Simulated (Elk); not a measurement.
# MgB2: a single-point run

Aim: a sound single-point run of MgB2.

Program: Elk 11.2.3 (patched build). Level of theory: DFT, PBEsol, all-electron APW+lo, Dirac cores, scalar-relativistic bands; ground state. These are calculated values, not measurements.

3 further runs of the same task are left out: 3 set aside as unsound or not needed.

## 1. The structure to begin with

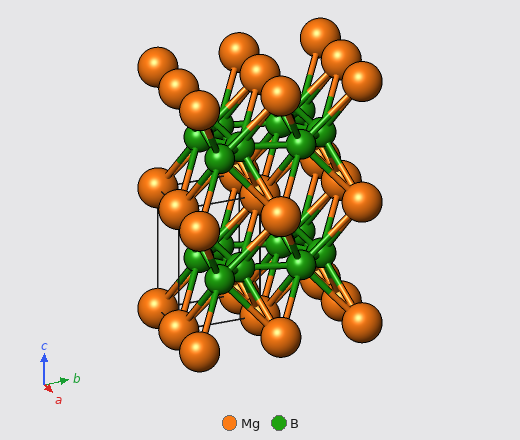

Start, viewed slightly off an axis; magnesium orange, boron green. 2×2×2 cells are drawn. Atoms on the faces are drawn again on the opposite ones.

Coordinates:

```
CELL_PARAMETERS angstrom
3.08500 0.00000 0.00000
-1.54250 2.67169 0.00000
0.00000 0.00000 3.52300
ATOMIC_POSITIONS crystal
Mg 0.00000 0.00000 0.00000
B 0.33333 0.66667 0.50000
B 0.66667 0.33333 0.50000
```

## 2. Input and run

Input file elk.in:

```
tasks
  0

xctype
  22

rgkmax
  7.5

gmaxvr
  14.0

lmaxapw
  9

lmaxo
  7

lmaxi
  2

nrmtscf
  1.5

lradstp
  4

nempty
  5

epspot
  1e-06

epsengy
  0.0001

maxscl
  50

swidth
  0.001

ecutwfc
  40.0

sppath
  './'

avec
  5.82980509449 0.00000000000 0.00000000000
  -2.91490254725 5.04875931093 0.00000000000
  0.00000000000 0.00000000000 6.65750513706

atoms
  2
  'Mg.in'
  1
  0.000000000000 0.000000000000 0.000000000000   0.000 0.000 0.000
  'B.in'
  2
  0.333333333333 0.666666666667 0.500000000000   0.000 0.000 0.000
  0.666666666667 0.333333333333 0.500000000000   0.000 0.000 0.000

ngridk
  8 8 6
```

The run is started by

```
OMP_NUM_THREADS=2 elk
```

Output:

```text
┌─────────────────────────────────┐
│ Elk code version 11.2.3 started │
└─────────────────────────────────┘

Error(readinput): invalid block name : ecutwfc
```

Wall time 0.01 s (2 threads of Arm Neoverse V1, shared host); peak memory 0.04 GiB.

## 3. What went wrong

The program refused the input before any cycle. It says: «Error(readinput): invalid block name : ecutwfc  »

The key belongs to a different code's input format, or to another block.

As a rule, remove the key, or give the setting under this program's own name.

## 4. The mended run

Edit elk.in of step 2 so:

```diff
@@ -37,3 +37,3 @@
 maxscl
-  50
+  150
 
@@ -41,5 +41,2 @@
   0.001
-
-ecutwfc
-  40.0
```

The run is started by

```
OMP_NUM_THREADS=2 elk
```

Excerpt of the output:

```text
┌─────────────────────────┐
│ Elk code version 11.2.3 │
└─────────────────────────┘

All units are atomic (Hartree, Bohr, etc.)

┌─────────────────────────────────────────────────┐
│ Ground-state run starting from atomic densities │
└─────────────────────────────────────────────────┘

Lattice vectors :
   5.829805094       0.000000000       0.000000000
  -2.914902547       5.048759311       0.000000000
   0.000000000       0.000000000       6.657505137

Reciprocal lattice vectors :
   1.077769360      0.6222504303      -0.000000000
   0.000000000       1.244500861       0.000000000
   0.000000000      -0.000000000      0.9437747591

Unit cell volume      :    195.9522311
Brillouin zone volume :    1.265870830

Muffin-tin inner radius fraction :   0.1000000000E-01

Nuclei treated as point charges

Species : 1 (Mg)
 parameters loaded from : Mg.in
 name : magnesium
 nuclear charge    :   -12.00000000
 electronic charge :    12.00000000
 atomic mass :    44305.30466
[... 157 lines left out ...]
 correlation                 :    -0.92282522249794
 electron entropic           :    -0.14171814743082E-03
 total energy                :     -249.37809013780

Density of states at Fermi energy :    46.12361937
 (states/Hartree/unit cell)

Estimated indirect band gap :   0.4218710734E-02
 from k-point 39 to k-point 28
Estimated direct band gap   :   0.2026615181E-01
 at k-point 32

Charges :
 core                        :    6.000000000
 valence                     :    16.00000000
 interstitial                :    5.009185701
 muffin-tins (core leakage)
  species : 1 (Mg)
   atom 1                    :    10.22939789     ( -0.3266359094E-06)
  species : 2 (B)
   atom 1                    :    3.380708206     (  0.4564442284E-03)
   atom 2                    :    3.380708206     (  0.4564442284E-03)
 total in muffin-tins        :    16.99081430
 total calculated charge     :    21.99908552
 total charge                :    22.00000000
 error                       :   0.9144822354E-03

┌──────────────────────────────┐
│ Self-consistent loop stopped │
└──────────────────────────────┘

Warning : core states of species 2 leak from the muffin-tin :   0.4564442284E-03

Wrote STATE.OUT
```

Wall time 15 s (2 threads of Arm Neoverse V1, shared host); peak memory 0.07 GiB.

## 5. What came out

| quantity | value |
| --- | --- |
| first try | refused |
| cause | a key that the program doesn't have there |
| second try | converged, 16 SCF cycles |
| total energy | -6785.9235 eV |

**Reading.** With the input mended the run converges in 16 SCF cycles.
